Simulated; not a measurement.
# SiS₂ and SnS₂: how the bands change down the column

SiS₂ and SnS₂ in single layers of one structure, both from a PBE calculation by the program. They differ in one element alone, Si and Sn, which stand in one column of the periodic table. Each panel has its zero at its own valence-band top.

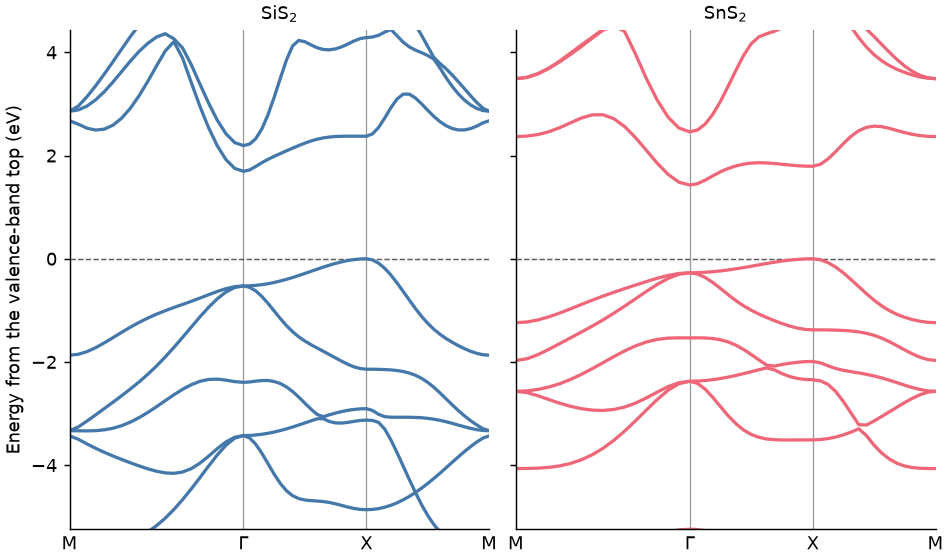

| compound | a (Å) | gap on the path (eV) | kind | valence top | conduction bottom |
| --- | --- | --- | --- | --- | --- |
| SiS₂ | 3.38 | 1.69 | indirect | X | Γ |
| SnS₂ | 3.78 | 1.43 | indirect | X | Γ |

From SiS₂ to SnS₂ the gap falls, from 1.69 to 1.43 eV. Both gaps are indirect on this path. Spin–orbit coupling is left out, which matters most for the heaviest of them.

Measured cost of the runs behind these results (SCF and bands, PBE, 3 atoms, cutoff 420 eV), on shared hosts:

| formula | k-mesh | hardware | wall time |
| --- | --- | --- | --- |
| SiS2 | 8×8×1 | 4 threads of Intel Xeon Platinum 8259CL at 2.50GHz (Skylake/Cascade Lake) | 3 s |
| SnS2 | 6×6×1 | 4 threads of Intel Xeon Platinum 8559C (Emerald Rapids) | 2.6 s |
